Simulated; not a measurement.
# CsI: infrared lines

CsI (space group Fm3̄m, No. 225); a = 7.454 Å. The modes were computed with LDA from force constants that density-functional perturbation theory gave on 2 × 2 × 2 wavevectors (a plane-wave cutoff of 420 eV and 4 × 4 × 4 k-points). Each line is drawn with a width of 4 cm⁻¹, chosen for the plot; the lines are those of transverse modes, and the longitudinal ones of polar modes lie higher.

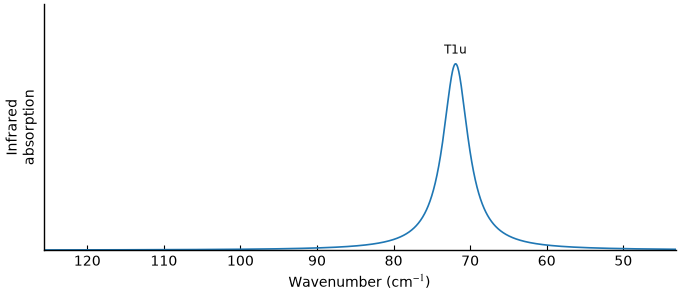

With two atoms in the primitive cell there are 3 optical modes. The two transverse ones lie at 71.9 cm⁻¹; the longitudinal one is lifted by its electric field. The vibrations raise the dielectric constant from 3.04 (electrons alone) to 5.10. By the Lyddane–Sachs–Teller relation the longitudinal partner of the single infrared mode then lies at 93 cm⁻¹.

This is not the usual form of CsI, which has the space group Pm3̄m.

Cost of the run (DFPT phonons, LDA, CsI, 2 atoms, k-mesh 4×4×4, cutoff 420 eV, q-mesh 2×2×2): 21 s of wall time on 2 threads of Intel Xeon Platinum 8375C at 2.90GHz (Ice Lake), shared host.
